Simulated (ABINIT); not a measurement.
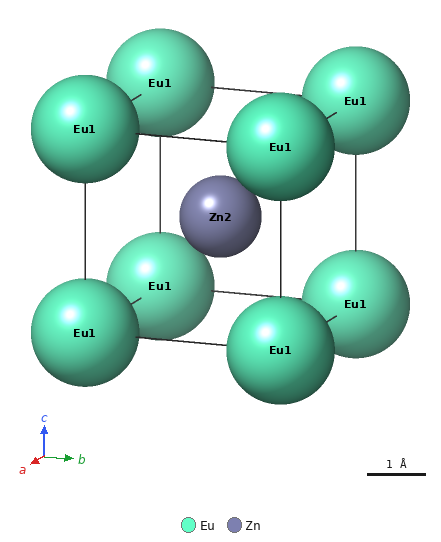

**Figure 1.** The structure (spheres-only view of the cell of the calculation, seen slightly off an axis; atoms are numbered from 1 in the order of the input). An atom can appear more than once, as a periodic image.

# EuZn: phonon calculation (part 1 of 3)

The run: phonon calculation of EuZn (Pm-3m, 2 atoms in the cell). Method and program: Kohn-Sham DFT of a periodic cell, LDA, DFT+U, JTH PAW LDA v2.0, spin-polarised (ABINIT 10.8.3).

The structure derives from an entry of the Crystallography Open Database.

## Input
```
# Datasets
ndtset 2

# Pseudopotentials
pp_dirpath "./"
pseudos "Eu.LDA_PW-JTH.xml, Zn.LDA_PW-JTH.xml"

# Structure
acell 3*1.0
rprim
     6.8833571532     0.0000000000     0.0000000000
     0.0000000000     6.8833571532     0.0000000000
     0.0000000000     0.0000000000     6.8833571532
ntypat 2
znucl 63 30
natom 2
typat 1 2
chkprim 0
chksymtnons 0
tolsym 1.0e-6
xred
            0.0            0.0            0.0
            1/2            1/2            1/2

# Plane-wave basis
ecut 598.650497 eV
pawecutdg 44.0
ecutsm 0.5

# k points
ngkpt 8 8 8
nshiftk 1
shiftk 0.0 0.0 0.0

# Exchange and correlation
ixc 7

# Bands and occupations
nband 28
occopt 4
tsmear 0.1 eV

# Spin
nsppol 2
spinat
     0.0000000000     0.0000000000     7.0000000000
     0.0000000000     0.0000000000     0.0000000000

# DFT+U
usepawu 1
lpawu 3 -1
upawu 5.0 0.0 eV
jpawu 0.0 0.0 eV
dmatpuopt 1

# SCF cycle
nstep 80

# Output
prteig 0
prtebands 0
prtwf 0
prtden 0
prtpot 0

# Dataset 1: ground state
kptopt1 1
tolvrs1 1.0e-11
prtwf1 1
tolwfr1 1.0e-14
nbdbuf1 4
nline1 6

# Dataset 2: response at q = 0 to atomic displacements
rfphon2 1
rfatpol2 1 2
rfdir2 1 1 1
getwfk2 1
kptopt2 2
nqpt2 1
qpt2 0.0 0.0 0.0
tolvrs2 1.0e-8
```

## File mrgddb.in
```
merged_DDB
EuZn
2
runo_DS1_DDB
runo_DS2_DDB
```

## File anaddb.abi
```
ddb_filepath "merged_DDB"
output_file "anaddb.abo"
outdata_prefix "ana"
asr 2
chneut 0
dipdip 0
dieflag 0
enunit 0
eivec 1
nph1l 1
qph1l 0.0 0.0 0.0 1.0
```

Launch command:
```bash
abinit run.abi > log 2>&1
mrgddb < mrgddb.in > mrgddb.log 2>&1
anaddb anaddb.abi > anaddb.log 2>&1
```

## Log
```
.Version 10.8.3 of ABINIT
 DATASET    1 : space group Pm -3 m (#221); Bravais cP (primitive cubic)
================================================================================
 Values of the parameters that define the memory need for DATASET  1.
     intxc =       0    ionmov =       0      iscf =      17    lmnmax =      32
     lnmax =       8     mgfft =      30  mpssoang =       4    mqgrid =    3001
     natom =       2  nloc_mem =       2    nspden =       2   nspinor =       1
    nsppol =       2      nsym =      48    n1xccc =       1    ntypat =       2
    occopt =       4   xclevel =       1
       mpw =        1623          nfft =       27000          nkpt =          35
 PAW method is used; the additional fine FFT grid is defined by:
   mgfftf=        45    nfftf =     91125
================================================================================
================================================================================

 DATASET    2 : space group Pm -3 m (#221); Bravais cP (primitive cubic)
================================================================================
 Values of the parameters that define the memory need for DATASET  2 (RF).
     intxc =       0      iscf =       7    lmnmax =      32     lnmax =       8
     mgfft =      30  mpssoang =       4    mqgrid =    3001     natom =       2
  nloc_mem =       2    nspden =       2   nspinor =       1    nsppol =       2
      nsym =      48    n1xccc =       1    ntypat =       2    occopt =       4
   xclevel =       1
      nfft =       27000          nkpt =         260
================================================================================
================================================================================

--------------------------------------------------------------------------------
------------- Echo of variables that govern the present computation ------------
--------------------------------------------------------------------------------
 -outvars: echo values of preprocessed input variables --------
            acell      1.0000000000E+00  1.0000000000E+00  1.0000000000E+00 Bohr
              amu      1.51965000E+02  6.53900000E+01
          chkprim           0
      chksymtnons           0
        dmatpuopt           1
             ecut      2.20000000E+01 Hartree
           ecutsm      5.00000000E-01 Hartree
           getwfk1          0
           getwfk2          1
             iscf1         17
             iscf2          7
                       outvar_i_n : Printing only first  50 k-points.
              ixc           7
           jdtset        1    2
                       outvar_i_n : Printing only first  50 k-points.
           kptopt1          1
           kptopt2          2
         kptrlatt        8    0    0      0    8    0      0    0    8
          kptrlen      5.50668572E+01
            lpawu           3      -1
            natom           2
            nband1         28
            nband2         28
           nbdbuf1          4
           nbdbuf2          2
           ndtset           2
            ngfft          30      30      30
          ngfftdg          45      45      45
             nkpt1         35
             nkpt2        260
            nline1          6
            nline2          4
             nqpt1          0
             nqpt2          1
           nspden           2
           nsppol           2
            nstep          80
             nsym          48
           ntypat           2
                       prtocc : prtvol=0, do not print more k-points.
                       1.000000  1.000000  1.000000  1.000000  1.000000  1.000000
                       1.000000  1.000000  1.000000  1.000000  1.000000  1.000000
                       1.000000  1.000000  1.000000  0.000000  0.000000  0.000000
                       0.000000  0.000000  0.000000  0.000000  0.000000  0.000000
                       0.000000  0.000000  0.000000  0.000000
                       1.000000  1.000000  1.000000  1.000000  1.000000  1.000000
                       1.000000  1.000000  1.000000  1.000000  1.000000  1.000000
                       1.000000  1.000000  1.000000  0.000000  0.000000  0.000000
                       0.000000  0.000000  0.000000  0.000000  0.000000  0.000000
                       0.000000  0.000000  0.000000  0.000000
                       1.000000  1.000000  1.000000  1.000000  1.000000  1.000000
                       1.000000  1.000000  1.000000  1.000000  1.000000  1.000000
                       1.000000  1.000000  1.000000  0.000000  0.000000  0.000000
                       0.000000  0.000000  0.000000  0.000000  0.000000  0.000000
                       0.000000  0.000000  0.000000  0.000000
                       1.000000  1.000000  1.000000  1.000000  1.000000  1.000000
                       1.000000  1.000000  1.000000  1.000000  1.000000  1.000000
                       1.000000  1.000000  1.000000  0.000000  0.000000  0.000000
                       0.000000  0.000000  0.000000  0.000000  0.000000  0.000000
                       0.000000  0.000000  0.000000  0.000000
                       1.000000  1.000000  1.000000  1.000000  1.000000  1.000000
                       1.000000  1.000000  1.000000  1.000000  1.000000  1.000000
                       1.000000  1.000000  1.000000  0.000000  0.000000  0.000000
                       0.000000  0.000000  0.000000  0.000000  0.000000  0.000000
                       0.000000  0.000000  0.000000  0.000000
                       1.000000  1.000000  1.000000  1.000000  1.000000  1.000000
                       1.000000  1.000000  1.000000  1.000000  1.000000  1.000000
                       1.000000  1.000000  1.000000  0.000000  0.000000  0.000000
                       0.000000  0.000000  0.000000  0.000000  0.000000  0.000000
                       0.000000  0.000000  0.000000  0.000000
                       1.000000  1.000000  1.000000  1.000000  1.000000  1.000000
                       1.000000  1.000000  1.000000  1.000000  1.000000  1.000000
                       1.000000  1.000000  1.000000  0.000000  0.000000  0.000000
                       0.000000  0.000000  0.000000  0.000000  0.000000  0.000000
                       0.000000  0.000000  0.000000  0.000000
                       1.000000  1.000000  1.000000  1.000000  1.000000  1.000000
                       1.000000  1.000000  1.000000  1.000000  1.000000  1.000000
                       1.000000  1.000000  1.000000  0.000000  0.000000  0.000000
                       0.000000  0.000000  0.000000  0.000000  0.000000  0.000000
                       0.000000  0.000000  0.000000  0.000000
                       1.000000  1.000000  1.000000  1.000000  1.000000  1.000000
                       1.000000  1.000000  1.000000  1.000000  1.000000  1.000000
                       1.000000  1.000000  1.000000  0.000000  0.000000  0.000000
                       0.000000  0.000000  0.000000  0.000000  0.000000  0.000000
                       0.000000  0.000000  0.000000  0.000000
                       1.000000  1.000000  1.000000  1.000000  1.000000  1.000000
                       1.000000  1.000000  1.000000  1.000000  1.000000  1.000000
                       1.000000  1.000000  1.000000  0.000000  0.000000  0.000000
                       0.000000  0.000000  0.000000  0.000000  0.000000  0.000000
                       0.000000  0.000000  0.000000  0.000000
                       1.000000  1.000000  1.000000  1.000000  1.000000  1.000000
                       1.000000  1.000000  1.000000  1.000000  1.000000  1.000000
                       1.000000  1.000000  1.000000  0.000000  0.000000  0.000000
                       0.000000  0.000000  0.000000  0.000000  0.000000  0.000000
                       0.000000  0.000000  0.000000  0.000000
                       1.000000  1.000000  1.000000  1.000000  1.000000  1.000000
                       1.000000  1.000000  1.000000  1.000000  1.000000  1.000000
                       1.000000  1.000000  1.000000  0.000000  0.000000  0.000000
                       0.000000  0.000000  0.000000  0.000000  0.000000  0.000000
                       0.000000  0.000000  0.000000  0.000000
                       1.000000  1.000000  1.000000  1.000000  1.000000  1.000000
                       1.000000  1.000000  1.000000  1.000000  1.000000  1.000000
                       1.000000  1.000000  1.000000  0.000000  0.000000  0.000000
                       0.000000  0.000000  0.000000  0.000000  0.000000  0.000000
                       0.000000  0.000000  0.000000  0.000000
                       1.000000  1.000000  1.000000  1.000000  1.000000  1.000000
                       1.000000  1.000000  1.000000  1.000000  1.000000  1.000000
                       1.000000  1.000000  1.000000  0.000000  0.000000  0.000000
                       0.000000  0.000000  0.000000  0.000000  0.000000  0.000000
                       0.000000  0.000000  0.000000  0.000000
                       1.000000  1.000000  1.000000  1.000000  1.000000  1.000000
                       1.000000  1.000000  1.000000  1.000000  1.000000  1.000000
                       1.000000  1.000000  1.000000  0.000000  0.000000  0.000000
                       0.000000  0.000000  0.000000  0.000000  0.000000  0.000000
                       0.000000  0.000000  0.000000  0.000000
                       1.000000  1.000000  1.000000  1.000000  1.000000  1.000000
                       1.000000  1.000000  1.000000  1.000000  1.000000  1.000000
                       1.000000  1.000000  1.000000  0.000000  0.000000  0.000000
                       0.000000  0.000000  0.000000  0.000000  0.000000  0.000000
                       0.000000  0.000000  0.000000  0.000000
                       1.000000  1.000000  1.000000  1.000000  1.000000  1.000000
                       1.000000  1.000000  1.000000  1.000000  1.000000  1.000000
                       1.000000  1.000000  1.000000  0.000000  0.000000  0.000000
                       0.000000  0.000000  0.000000  0.000000  0.000000  0.000000
                       0.000000  0.000000  0.000000  0.000000
                       1.000000  1.000000  1.000000  1.000000  1.000000  1.000000
                       1.000000  1.000000  1.000000  1.000000  1.000000  1.000000
                       1.000000  1.000000  1.000000  0.000000  0.000000  0.000000
                       0.000000  0.000000  0.000000  0.000000  0.000000  0.000000
                       0.000000  0.000000  0.000000  0.000000
                       1.000000  1.000000  1.000000  1.000000  1.000000  1.000000
                       1.000000  1.000000  1.000000  1.000000  1.000000  1.000000
                       1.000000  1.000000  1.000000  0.000000  0.000000  0.000000
                       0.000000  0.000000  0.000000  0.000000  0.000000  0.000000
                       0.000000  0.000000  0.000000  0.000000
                       1.000000  1.000000  1.000000  1.000000  1.000000  1.000000
                       1.000000  1.000000  1.000000  1.000000  1.000000  1.000000
                       1.000000  1.000000  1.000000  0.000000  0.000000  0.000000
                       0.000000  0.000000  0.000000  0.000000  0.000000  0.000000
                       0.000000  0.000000  0.000000  0.000000
                       1.000000  1.000000  1.000000  1.000000  1.000000  1.000000
                       1.000000  1.000000  1.000000  1.000000  1.000000  1.000000
                       1.000000  1.000000  1.000000  0.000000  0.000000  0.000000
                       0.000000  0.000000  0.000000  0.000000  0.000000  0.000000
                       0.000000  0.000000  0.000000  0.000000
                       1.000000  1.000000  1.000000  1.000000  1.000000  1.000000
                       1.000000  1.000000  1.000000  1.000000  1.000000  1.000000
                       1.000000  1.000000  1.000000  0.000000  0.000000  0.000000
                       0.000000  0.000000  0.000000  0.000000  0.000000  0.000000
                       0.000000  0.000000  0.000000  0.000000
                       1.000000  1.000000  1.000000  1.000000  1.000000  1.000000
                       1.000000  1.000000  1.000000  1.000000  1.000000  1.000000
                       1.000000  1.000000  1.000000  0.000000  0.000000  0.000000
                       0.000000  0.000000  0.000000  0.000000  0.000000  0.000000
                       0.000000  0.000000  0.000000  0.000000
                       1.000000  1.000000  1.000000  1.000000  1.000000  1.000000
                       1.000000  1.000000  1.000000  1.000000  1.000000  1.000000
                       1.000000  1.000000  1.000000  0.000000  0.000000  0.000000
                       0.000000  0.000000  0.000000  0.000000  0.000000  0.000000
                       0.000000  0.000000  0.000000  0.000000
                       1.000000  1.000000  1.000000  1.000000  1.000000  1.000000
                       1.000000  1.000000  1.000000  1.000000  1.000000  1.000000
                       1.000000  1.000000  1.000000  0.000000  0.000000  0.000000
                       0.000000  0.000000  0.000000  0.000000  0.000000  0.000000
                       0.000000  0.000000  0.000000  0.000000
                       1.000000  1.000000  1.000000  1.000000  1.000000  1.000000
                       1.000000  1.000000  1.000000  1.000000  1.000000  1.000000
                       1.000000  1.000000  1.000000  0.000000  0.000000  0.000000
                       0.000000  0.000000  0.000000  0.000000  0.000000  0.000000
                       0.000000  0.000000  0.000000  0.000000
                       1.000000  1.000000  1.000000  1.000000  1.000000  1.000000
                       1.000000  1.000000  1.000000  1.000000  1.000000  1.000000
                       1.000000  1.000000  1.000000  0.000000  0.000000  0.000000
                       0.000000  0.000000  0.000000  0.000000  0.000000  0.000000
                       0.000000  0.000000  0.000000  0.000000
                       1.000000  1.000000  1.000000  1.000000  1.000000  1.000000
                       1.000000  1.000000  1.000000  1.000000  1.000000  1.000000
                       1.000000  1.000000  1.000000  0.000000  0.000000  0.000000
                       0.000000  0.000000  0.000000  0.000000  0.000000  0.000000
                       0.000000  0.000000  0.000000  0.000000
                       1.000000  1.000000  1.000000  1.000000  1.000000  1.000000
                       1.000000  1.000000  1.000000  1.000000  1.000000  1.000000
                       1.000000  1.000000  1.000000  0.000000  0.000000  0.000000
                       0.000000  0.000000  0.000000  0.000000  0.000000  0.000000
                       0.000000  0.000000  0.000000  0.000000
                       1.000000  1.000000  1.000000  1.000000  1.000000  1.000000
                       1.000000  1.000000  1.000000  1.000000  1.000000  1.000000
                       1.000000  1.000000  1.000000  0.000000  0.000000  0.000000
                       0.000000  0.000000  0.000000  0.000000  0.000000  0.000000
                       0.000000  0.000000  0.000000  0.000000
                       1.000000  1.000000  1.000000  1.000000  1.000000  1.000000
                       1.000000  1.000000  1.000000  1.000000  1.000000  1.000000
                       1.000000  1.000000  1.000000  0.000000  0.000000  0.000000
                       0.000000  0.000000  0.000000  0.000000  0.000000  0.000000
                       0.000000  0.000000  0.000000  0.000000
                       1.000000  1.000000  1.000000  1.000000  1.000000  1.000000
                       1.000000  1.000000  1.000000  1.000000  1.000000  1.000000
                       1.000000  1.000000  1.000000  0.000000  0.000000  0.000000
                       0.000000  0.000000  0.000000  0.000000  0.000000  0.000000
                       0.000000  0.000000  0.000000  0.000000
                       1.000000  1.000000  1.000000  1.000000  1.000000  1.000000
                       1.000000  1.000000  1.000000  1.000000  1.000000  1.000000
                       1.000000  1.000000  1.000000  0.000000  0.000000  0.000000
                       0.000000  0.000000  0.000000  0.000000  0.000000  0.000000
                       0.000000  0.000000  0.000000  0.000000
                       1.000000  1.000000  1.000000  1.000000  1.000000  1.000000
                       1.000000  1.000000  1.000000  1.000000  1.000000  1.000000
                       1.000000  1.000000  1.000000  0.000000  0.000000  0.000000
                       0.000000  0.000000  0.000000  0.000000  0.000000  0.000000
                       0.000000  0.000000  0.000000  0.000000
                       1.000000  1.000000  1.000000  1.000000  1.000000  1.000000
                       1.000000  1.000000  1.000000  1.000000  1.000000  1.000000
                       1.000000  1.000000  1.000000  0.000000  0.000000  0.000000
                       0.000000  0.000000  0.000000  0.000000  0.000000  0.000000
                       0.000000  0.000000  0.000000  0.000000
                       1.000000  1.000000  1.000000  1.000000  1.000000  1.000000
```

Run time: the LDA+U phonon run behind this needed 25 min of wall time on one thread of Arm Neoverse V1. The host was shared, so the time is rough.
